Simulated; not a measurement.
# I on the Cl site in NaCl: how the atoms around it move

I on the Cl site in NaCl, a crystal with space group Fm3̄m: neutral, in a supercell of 54 atoms. The atoms were relaxed with PBEsol.

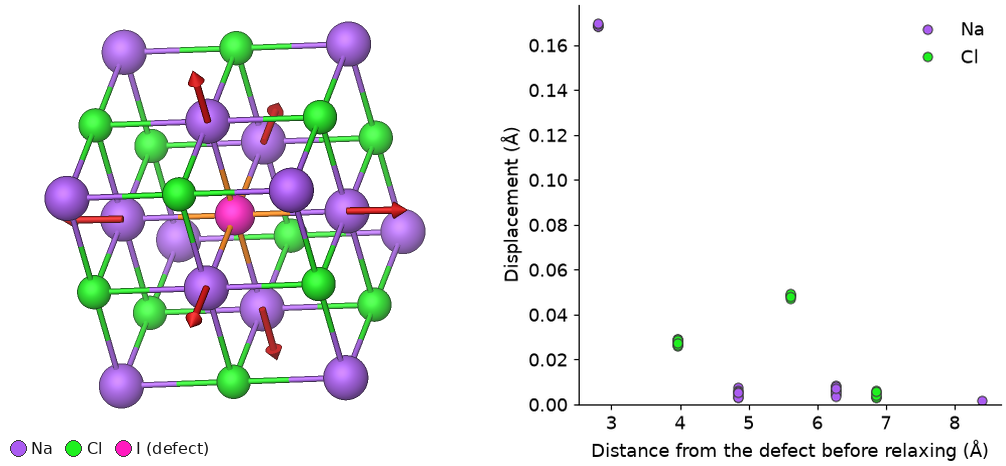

Left: the surroundings of the defect before relaxing, with arrows 9 times as long as the displacements. Right: how far each other atom moves.

The nearest neighbours of the I atom are six Na. Their distance from it grows from 2.80 to 2.97 Å on average. The largest displacement of another atom is 0.17 Å; beyond 5.9 Å, half the shortest distance between a defect and its periodic image, no atom moves by more than 0.01 Å.

Run time: 42 s on 4 threads of Arm Neoverse V2, shared host (relaxation of atoms, PBEsol, Na27ICl26, 54 atoms, k-mesh 1×1×1, cutoff 420 eV).
